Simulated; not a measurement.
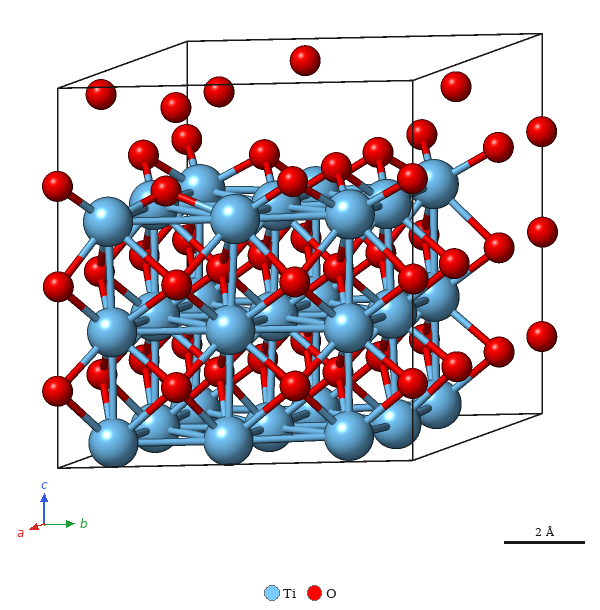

*The structure (ball-and-stick view of the cell of the calculation, seen slightly off an axis). An atom can appear more than once, as a periodic image.*

**Ti₂₇O₂₈: single-point calculation (part 1 of 3)**

System: Ti₂₇O₂₈ (defect cell, 55 atoms in the cell).
Method: DFT PBE, scalar-relativistic, plane waves, PAW, spin-polarised.

The structure derives from an entry of the Crystallography Open Database.

**Input file**
```yaml
crystal:
  lattice:
    - [9.093, 0.0, 0.0]
    - [-4.5465, 7.874769, 0.0]
    - [0.0, 0.0, 9.7131]
  atoms:
    - { symbol: Ti, position: [0.2171696174, 0.1015121447, 0.0566301995], spin: 0.47 }
    - { symbol: Ti, position: [0.2225460131, 0.1127613918, 0.3393415112] }
    - { symbol: Ti, position: [0.2246974164, 0.1186366613, 0.6359725413], spin: -0.11 }
    - { symbol: Ti, position: [0.2053370725, 0.4365783526, 0.0455440418], spin: 0.29 }
    - { symbol: Ti, position: [0.2222689395, 0.4451849285, 0.3358839205] }
    - { symbol: Ti, position: [0.236061282, 0.4486416305, 0.6253407874] }
    - { symbol: Ti, position: [0.218411335, 0.7821099014, 0.056512915], spin: 0.4 }
    - { symbol: Ti, position: [0.2225077485, 0.7778154462, 0.3395310594] }
    - { symbol: Ti, position: [0.2301987452, 0.7783204949, 0.6368523578], spin: -0.2 }
    - { symbol: Ti, position: [0.5621013778, 0.114534872, 0.0497076475], spin: 0.11 }
    - { symbol: Ti, position: [0.5558426376, 0.1120417665, 0.3421302735] }
    - { symbol: Ti, position: [0.5394733738, 0.1029160598, 0.6337432389], spin: 0.2 }
    - { symbol: Ti, position: [0.5635057055, 0.436412801, 0.0457654322], spin: 0.29 }
    - { symbol: Ti, position: [0.5553151506, 0.4453204444, 0.336005989] }
    - { symbol: Ti, position: [0.5447332163, 0.4490593551, 0.6254188284] }
    - { symbol: Ti, position: [0.563294226, 0.7941433137, 0.0459230411], spin: 0.29 }
    - { symbol: Ti, position: [0.5555993737, 0.7789320358, 0.3359448815] }
    - { symbol: Ti, position: [0.5461665987, 0.7613965652, 0.6237469641] }
    - { symbol: Ti, position: [0.8848528841, 0.1147244119, 0.0495319913], spin: 0.11 }
    - { symbol: Ti, position: [0.8884240271, 0.1120564704, 0.341950641] }
    - { symbol: Ti, position: [0.8944533705, 0.1027585084, 0.6333977846] }
    - { symbol: Ti, position: [0.8856430612, 0.4387511058, 0.0485538774], spin: 0.14 }
    - { symbol: Ti, position: [0.8886319696, 0.444840012, 0.3414958072] }
    - { symbol: Ti, position: [0.8944261531, 0.4603455672, 0.6331429646], spin: -0.14 }
    - { symbol: Ti, position: [0.8970627581, 0.7823927907, 0.0564107167], spin: 0.42 }
    - { symbol: Ti, position: [0.8875766925, 0.7778480218, 0.3395114593] }
    - { symbol: Ti, position: [0.8786352151, 0.777783075, 0.636893273], spin: -0.2 }
    - { symbol: O, position: [0.0007527387, -0.0006450887, 0.2027177907] }
    - { symbol: O, position: [-0.0010810353, 0.0006987165, 0.4772344358] }
    - { symbol: O, position: [-0.0027888116, -0.0023099057, 0.7414641302] }
    - { symbol: O, position: [-0.0017223582, 0.3332484573, 0.2052816428] }
    - { symbol: O, position: [0.0073342234, 0.3372515595, 0.476274782] }
    - { symbol: O, position: [-0.0008025518, 0.3321250432, 0.9422104014] }
    - { symbol: O, position: [0.0003637549, 0.6683808554, 0.2025264052] }
    - { symbol: O, position: [-0.0003761124, 0.6669986385, 0.4765356975] }
    - { symbol: O, position: [-0.0049925582, 0.6594304127, 0.7402624434] }
    - { symbol: O, position: [0.331090114, -0.0006139937, 0.2028200629] }
    - { symbol: O, position: [0.333753834, 0.0004827625, 0.4773349928] }
    - { symbol: O, position: [0.3315054382, -0.0025660371, 0.7414784313] }
    - { symbol: O, position: [0.3333595485, 0.3342853199, 0.1981963959] }
    - { symbol: O, position: [0.3338488549, 0.335528673, 0.4715279639] }
    - { symbol: O, position: [0.3357582964, 0.3398902601, 0.7362661645] }
    - { symbol: O, position: [0.3331083901, 0.6674828256, 0.1980311205] }
    - { symbol: O, position: [0.3354298177, 0.6676235807, 0.4709861724] }
    - { symbol: O, position: [0.3321804967, 0.6586661742, 0.7351405337] }
    - { symbol: O, position: [0.6674461534, 0.0027454479, 0.2055384799] }
    - { symbol: O, position: [0.6630757841, -0.0060519149, 0.4765029473] }
    - { symbol: O, position: [0.6663629187, 7.45514e-05, 0.9423077043] }
    - { symbol: O, position: [0.66722795, 0.3332159063, 0.2054795628] }
    - { symbol: O, position: [0.6626425362, 0.3377368168, 0.4766011638] }
    - { symbol: O, position: [0.6654080318, 0.3321373624, 0.9423594288], spin: 0.2 }
    - { symbol: O, position: [0.6664977368, 0.6674669188, 0.198110636] }
    - { symbol: O, position: [0.664572658, 0.6677563792, 0.4712766046] }
    - { symbol: O, position: [0.6571898864, 0.6594700664, 0.7354828197] }
    - { symbol: O, position: [0.777553222, 0.2234189995, 0.6973553299], spin: 0.2 }
magnetization:
  spin_polarized: true
basis:
  ecutwfc: 420
  fft_grid_basis: typed
kpoints:
  mp_grid: { grid: [3, 3, 1] }
hamiltonian:
  xc: pbe
  pseudopotentials: { kind: paw }
scf:
  occupations: { method: gaussian, width: 0.05 }
output:
  forces: true
  stress: false
  eigenvalues: true
  bader: true
  write_density: true
  volumetric_format: npy
  populations: true
```

Hardware: 8 threads of Arm Neoverse N1, 98 GiB of memory available, shared host.

Run as:
```bash
dft run input.yaml --threads 8 --pin off --max-ram 16384MiB --backend cpu --events-out ev --progress --plain --runs-dir out
```

**Log**
```
Engine: dft, aarch64-unknown-linux-gnu
Pseudopotentials: kind: paw
Pseudopotential: Ti, paw, valence charge 12, recommended cutoff 420 eV (normal), Ti.paw
Pseudopotential: O, paw, valence charge 6, recommended cutoff 420 eV (normal), O.paw
Functional definition: PBE
  parameter kappa = 0.804
  parameter beta = 0.06672455060314922
  exchange = pbe_x(kappa = kappa, mu = beta*pi^2/3)
  correlation = pbe_c(beta = beta)
Crystal: 55 atoms, lattice volume = 695.509 Å³
Basis set: ecut = 420 eV, 13581 PW (Γ), exchange–correlation on 128×128×144 points (8 copies of the dense FFT grid, shifted against one another)
Bands: 303, of which v1, the nominal top of the filled ones, is band 246 counted from 1 (245 counted from 0)
Symmetry: 1 space group operations
Space group: P1 (ITA 1), of the structure as read, at distance tolerance 8.9e-5 Å
Magnetic group: BNS 1.1 (UNI 1), of the structure as read, at distance tolerance 8.9e-5 Å
k-points: 5 of 9 (time reversal used)
Non-local potential: Ti, projectors of the file, l = 0: 3, l = 1: 2, l = 2: 3, l = 3: 1
Non-local potential: O, projectors of the file, l = 0: 2, l = 1: 2, l = 2: 1
PAW form: soft (Blöchl's): semilocal exchange-correlation on the pseudo side does not see the compensation charge
PAW one-centre angular grid: Ti, 590 points (default); XC on 64 Gauss nodes
PAW one-centre angular grid: O, 110 points (default); XC on 64 Gauss nodes
Initial density: superposition of atomic densities (chi_scale 0.1, normalization cell, long waves kept (reshape's long-wave potential 0.67 eV rms))
Starting moments: Σ|m| = 3.77 μB on 16 of 55 sites
Initial wavefunctions: pseudopotential atomic-orbital guess
Functional: x = pbe(κ = 0.804, μ = 0.2195149727645171), c = pbe(β = 0.06672455060314922)
SCF iter   1: F=—  HF=-83439.852256 eV  |F-HF|=—  |Δ(HF+E_count)|=         —  Δρ=6.32e-2 (↑6.07e-2 ↓6.32e-2)  dr2=2.21e2  dr2_m=2.88e-1  M=0.821 μB ∫|m|=1.783 μB  β_m=0.30  ethr=3.10e-3  ⟨swp⟩=6.0  Hψ=11966  notcnv=0  defer=18
Mixer restart at iter 1: flushing history
preconditioner: auto → Kerker (q_TF=auto, 2.575 Å⁻¹)  [metal: Δε(μ)=0.009 eV  Ē_g=8.044 eV  σ=0.050 eV  W_gap=0.11  n_scr=210 (ndim 8)  ℏωp=23.4 eV  f_vac=0.000  D(μ)=35.79/eV (n_scr^D=338)]
spin=Collinear: Kerker preconditioning applied to the charge; magnetization (m = ρ↑ − ρ↓) channel mixes plain (no charge-response kernel on spin).
SCF iter   2: F=—  HF=-83430.413537 eV  |F-HF|=—  |Δ(HF+E_count)|=    9.44e0  Δρ=2.63e-2 (↑2.63e-2 ↓2.58e-2)  dr2=8.43e1  dr2_m=1.77e-1  M=1.647 μB ∫|m|=2.485 μB  β_m=0.37  ethr=3.10e-3  ⟨swp⟩=3.0  Hψ=5938  notcnv=0  defer=429
SCF iter   3: F=—  HF=-83429.937676 eV  |F-HF|=—  |Δ(HF+E_count)|=   4.76e-1  Δρ=1.57e-2 (↑1.53e-2 ↓1.57e-2)  dr2=3.93e1  dr2_m=4.41e-2  M=1.504 μB ∫|m|=2.553 μB  β_m=0.52  ethr=3.10e-3  ⟨swp⟩=3.0  Hψ=3893  notcnv=0  defer=487
SCF iter   4: F=—  HF=-83427.584310 eV  |F-HF|=—  |Δ(HF+E_count)|=    2.35e0  Δρ=1.42e-2 (↑1.36e-2 ↓1.42e-2)  dr2=1.21e1  dr2_m=5.81e-2  M=2.208 μB ∫|m|=3.398 μB  β_m=0.53  ethr=3.10e-3  ⟨swp⟩=3.2  Hψ=4249  notcnv=0  defer=463
SCF iter   5: F=—  HF=-83427.813595 eV  |F-HF|=—  |Δ(HF+E_count)|=   2.29e-1  Δρ=9.99e-3 (↑9.39e-3 ↓9.99e-3)  dr2=5.97e0  dr2_m=4.56e-2  M=2.397 μB ∫|m|=3.534 μB  β_m=0.53  ethr=2.45e-3  ⟨swp⟩=3.4  Hψ=3729  notcnv=0  defer=460
SCF iter   6: F=—  HF=-83427.889026 eV  |F-HF|=—  |Δ(HF+E_count)|=   7.54e-2  Δρ=5.51e-3 (↑4.98e-3 ↓5.51e-3)  dr2=2.00e0  dr2_m=2.60e-2  M=2.667 μB ∫|m|=3.850 μB  β_m=0.62  ethr=1.21e-3  ⟨swp⟩=3.5  Hψ=3549  notcnv=0  defer=465
SCF iter   7: F=—  HF=-83427.933942 eV  |F-HF|=—  |Δ(HF+E_count)|=   4.49e-2  Δρ=5.19e-3 (↑5.19e-3 ↓5.05e-3)  dr2=1.93e0  dr2_m=1.35e-2  M=2.953 μB ∫|m|=4.495 μB  β_m=0.53  ethr=4.07e-4  ⟨swp⟩=3.3  Hψ=5736  notcnv=0  defer=471
SCF iter   8: F=—  HF=-83427.783751 eV  |F-HF|=—  |Δ(HF+E_count)|=   1.50e-1  Δρ=3.06e-3 (↑3.06e-3 ↓2.43e-3)  dr2=5.81e-1  dr2_m=9.43e-3  M=3.334 μB ∫|m|=4.944 μB  β_m=0.53  ethr=3.93e-4  ⟨swp⟩=2.5  Hψ=3501  notcnv=0  defer=471
SCF iter   9: F=—  HF=-83427.787232 eV  |F-HF|=—  |Δ(HF+E_count)|=   3.48e-3  Δρ=2.08e-3 (↑2.08e-3 ↓1.83e-3)  dr2=1.97e-1  dr2_m=7.16e-3  M=3.657 μB ∫|m|=5.345 μB  β_m=0.60  ethr=1.18e-4  ⟨swp⟩=2.4  Hψ=3454  notcnv=0  defer=469
SCF iter  10: F=—  HF=-83427.799199 eV  |F-HF|=—  |Δ(HF+E_count)|=   1.20e-2  Δρ=1.75e-3 (↑1.68e-3 ↓1.75e-3)  dr2=1.48e-1  dr2_m=3.58e-3  M=3.830 μB ∫|m|=5.686 μB  β_m=0.58  ethr=4.01e-5  ⟨swp⟩=2.0  Hψ=3831  notcnv=0  defer=469
SCF iter  11: F=—  HF=-83427.794934 eV  |F-HF|=—  |Δ(HF+E_count)|=   4.26e-3  Δρ=1.18e-3 (↑1.15e-3 ↓1.18e-3)  dr2=6.46e-2  dr2_m=1.58e-3  M=3.949 μB ∫|m|=5.932 μB  β_m=0.56  ethr=3.00e-5  ⟨swp⟩=2.0  Hψ=3391  notcnv=0  defer=469
SCF iter  12: F=—  HF=-83427.798860 eV  |F-HF|=—  |Δ(HF+E_count)|=   3.93e-3  Δρ=7.79e-4 (↑7.03e-4 ↓7.79e-4)  dr2=2.97e-2  dr2_m=1.09e-3  M=3.997 μB ∫|m|=6.038 μB  β_m=0.63  ethr=1.31e-5  ⟨swp⟩=2.0  Hψ=3553  notcnv=0  defer=469
SCF iter  13: F=—  HF=-83427.799663 eV  |F-HF|=—  |Δ(HF+E_count)|=   8.03e-4  Δρ=5.49e-4 (↑4.53e-4 ↓5.49e-4)  dr2=8.07e-3  dr2_m=8.64e-4  M=3.975 μB ∫|m|=6.171 μB  β_m=0.71  ethr=6.03e-6  ⟨swp⟩=2.0  Hψ=3672  notcnv=0  defer=469
SCF iter  14: F=—  HF=-83427.801387 eV  |F-HF|=—  |Δ(HF+E_count)|=   1.72e-3  Δρ=5.19e-4 (↑5.19e-4 ↓4.92e-4)  dr2=7.26e-3  dr2_m=8.42e-4  M=3.936 μB ∫|m|=6.322 μB  β_m=0.74  ethr=1.64e-6  ⟨swp⟩=2.3  Hψ=4388  notcnv=0  defer=469
SCF iter  15: F=—  HF=-83427.803233 eV  |F-HF|=—  |Δ(HF+E_count)|=   1.85e-3  Δρ=5.33e-4 (↑4.99e-4 ↓5.33e-4)  dr2=8.22e-3  dr2_m=7.87e-4  M=3.900 μB ∫|m|=6.479 μB  β_m=0.73  ethr=1.48e-6  ⟨swp⟩=2.6  Hψ=5468  notcnv=0  defer=469
SCF iter  16: F=—  HF=-83427.804577 eV  |F-HF|=—  |Δ(HF+E_count)|=   1.34e-3  Δρ=4.38e-4 (↑3.91e-4 ↓4.38e-4)  dr2=4.50e-3  dr2_m=6.23e-4  M=3.847 μB ∫|m|=6.626 μB  β_m=0.40  ethr=1.48e-6  ⟨swp⟩=2.5  Hψ=5398  notcnv=0  defer=469
SCF iter  17: F=—  HF=-83427.805334 eV  |F-HF|=—  |Δ(HF+E_count)|=   7.57e-4  Δρ=3.30e-4 (↑2.38e-4 ↓3.30e-4)  dr2=1.53e-3  dr2_m=3.65e-4  M=3.803 μB ∫|m|=6.697 μB  β_m=0.68  ethr=9.15e-7  ⟨swp⟩=2.6  Hψ=4098  notcnv=0  defer=469
SCF iter  18: F=—  HF=-83427.805925 eV  |F-HF|=—  |Δ(HF+E_count)|=   5.91e-4  Δρ=2.84e-4 (↑2.22e-4 ↓2.84e-4)  dr2=2.07e-3  dr2_m=2.45e-4  M=3.787 μB ∫|m|=6.755 μB  β_m=0.56  ethr=3.11e-7  ⟨swp⟩=2.8  Hψ=4905  notcnv=0  defer=471
SCF iter  19: F=—  HF=-83427.806619 eV  |F-HF|=—  |Δ(HF+E_count)|=   6.94e-4  Δρ=2.73e-4 (↑2.73e-4 ↓2.67e-4)  dr2=3.68e-3  dr2_m=7.56e-5  M=3.762 μB ∫|m|=6.854 μB  β_m=0.59  ethr=3.11e-7  ⟨swp⟩=3.1  Hψ=5507  notcnv=0  defer=471
SCF iter  20: F=—  HF=-83427.806426 eV  |F-HF|=—  |Δ(HF+E_count)|=   1.93e-4  Δρ=1.83e-4 (↑1.78e-4 ↓1.83e-4)  dr2=1.14e-3  dr2_m=8.75e-5  M=3.731 μB ∫|m|=6.965 μB  β_m=0.57  ethr=3.11e-7  ⟨swp⟩=3.3  Hψ=5748  notcnv=0  defer=471
SCF iter  21: F=—  HF=-83427.806467 eV  |F-HF|=—  |Δ(HF+E_count)|=   4.13e-5  Δρ=1.16e-4 (↑1.16e-4 ↓1.16e-4)  dr2=5.82e-4  dr2_m=3.32e-5  M=3.738 μB ∫|m|=6.942 μB  β_m=0.61  ethr=2.32e-7  ⟨swp⟩=2.1  Hψ=3754  notcnv=0  defer=471
SCF iter  22: F=—  HF=-83427.806482 eV  |F-HF|=—  |Δ(HF+E_count)|=   1.51e-5  Δρ=6.38e-5 (↑6.38e-5 ↓6.32e-5)  dr2=1.74e-4  dr2_m=8.71e-6  M=3.752 μB ∫|m|=6.890 μB  β_m=0.61  ethr=1.18e-7  ⟨swp⟩=3.1  Hψ=5526  notcnv=0  defer=471
SCF iter  23: F=—  HF=-83427.806491 eV  |F-HF|=—  |Δ(HF+E_count)|=   8.47e-6  Δρ=4.58e-5 (↑4.35e-5 ↓4.58e-5)  dr2=1.15e-4  dr2_m=1.14e-6  M=3.748 μB ∫|m|=6.912 μB  β_m=0.54  ethr=3.55e-8  ⟨swp⟩=3.0  Hψ=5271  notcnv=0  defer=471
SCF iter  24: F=—  HF=-83427.806485 eV  |F-HF|=—  |Δ(HF+E_count)|=   5.85e-6  Δρ=2.07e-5 (↑1.85e-5 ↓2.07e-5)  dr2=2.43e-5  dr2_m=6.39e-7  M=3.747 μB ∫|m|=6.915 μB  β_m=0.64  ethr=2.34e-8  ⟨swp⟩=2.0  Hψ=3291  notcnv=0  defer=471
SCF iter  25: F=—  HF=-83427.806487 eV  |F-HF|=—  |Δ(HF+E_count)|=   2.52e-6  Δρ=1.89e-5 (↑1.89e-5 ↓1.73e-5)  dr2=2.14e-5  dr2_m=1.42e-7  M=3.748 μB ∫|m|=6.912 μB  β_m=0.56  ethr=4.93e-9  ⟨swp⟩=2.2  Hψ=4088  notcnv=0  defer=471
SCF iter  26: F=—  HF=-83427.806487 eV  |F-HF|=—  |Δ(HF+E_count)|=   4.67e-7  Δρ=8.94e-6 (↑8.94e-6 ↓8.72e-6)  dr2=4.41e-6  dr2_m=8.04e-8  M=3.749 μB ∫|m|=6.909 μB  β_m=0.56  ethr=4.34e-9  ⟨swp⟩=2.1  Hψ=3703  notcnv=0  defer=471
SCF iter  27: F=—  HF=-83427.806487 eV  |F-HF|=—  |Δ(HF+E_count)|=   6.35e-8  Δρ=5.54e-6 (↑5.17e-6 ↓5.54e-6)  dr2=1.91e-6  dr2_m=3.93e-8  M=3.749 μB ∫|m|=6.910 μB  β_m=0.63  ethr=8.95e-10  ⟨swp⟩=2.0  Hψ=3814  notcnv=0  defer=471
SCF iter  28: F=—  HF=-83427.806487 eV  |F-HF|=—  |Δ(HF+E_count)|=   1.53e-7  Δρ=5.89e-6 (↑5.89e-6 ↓4.97e-6)  dr2=1.75e-6  dr2_m=3.07e-8  M=3.749 μB ∫|m|=6.910 μB  β_m=0.59  ethr=3.89e-10  ⟨swp⟩=2.0  Hψ=3660  notcnv=0  defer=471
SCF iter  29: F=—  HF=-83427.806487 eV  |F-HF|=—  |Δ(HF+E_count)|=   5.03e-8  Δρ=5.50e-6 (↑4.84e-6 ↓5.50e-6)  dr2=1.28e-6  dr2_m=1.56e-8  M=3.750 μB ∫|m|=6.910 μB  β_m=0.48  ethr=3.56e-10  ⟨swp⟩=2.0  Hψ=3334  notcnv=0  defer=471
SCF iter  30: F=—  HF=-83427.806487 eV  |F-HF|=—  |Δ(HF+E_count)|=   6.17e-8  Δρ=2.07e-6 (↑2.07e-6 ↓1.74e-6)  dr2=1.90e-7  dr2_m=7.07e-9  M=3.749 μB ∫|m|=6.911 μB  β_m=0.54  ethr=2.61e-10  ⟨swp⟩=2.0  Hψ=3477  notcnv=0  defer=471
SCF iter  31: F=—  HF=-83427.806487 eV  |F-HF|=—  |Δ(HF+E_count)|=   1.73e-8  Δρ=1.85e-6 (↑1.26e-6 ↓1.85e-6)  dr2=1.08e-7  dr2_m=3.99e-9  M=3.749 μB ∫|m|=6.911 μB  β_m=0.62  ethr=3.87e-11  ⟨swp⟩=2.0  Hψ=3718  notcnv=0  defer=471
SCF iter  32: F=—  HF=-83427.806487 eV  |F-HF|=—  |Δ(HF+E_count)|=   1.69e-8  Δρ=1.31e-6 (↑1.31e-6 ↓1.10e-6)  dr2=7.04e-8  dr2_m=2.01e-9  M=3.749 μB ∫|m|=6.911 μB  β_m=0.60  ethr=2.19e-11  ⟨swp⟩=2.0  Hψ=3905  notcnv=0  defer=471
SCF iter  33: F=-83427.806487 eV  HF=-83427.806487 eV  |F-HF|=4.52e-8  |Δ(HF+E_count)|=   2.36e-9  Δρ=1.04e-6 (↑9.80e-7 ↓1.04e-6)  dr2=5.14e-8  dr2_m=8.54e-10  M=3.749 μB ∫|m|=6.911 μB  ethr=1.43e-11  ⟨swp⟩=15.0  Hψ=15754  notcnv=0
SCF 1 converged in 33 iterations: F = -83427.806487 eV  dr2 = 5.14e-8
  greatest PAW one-centre occupation: 0.999 electrons in one spin orbital (limit 2), on the Ti atom at site 8 (counted from 0), in its partial waves of l = 0
```
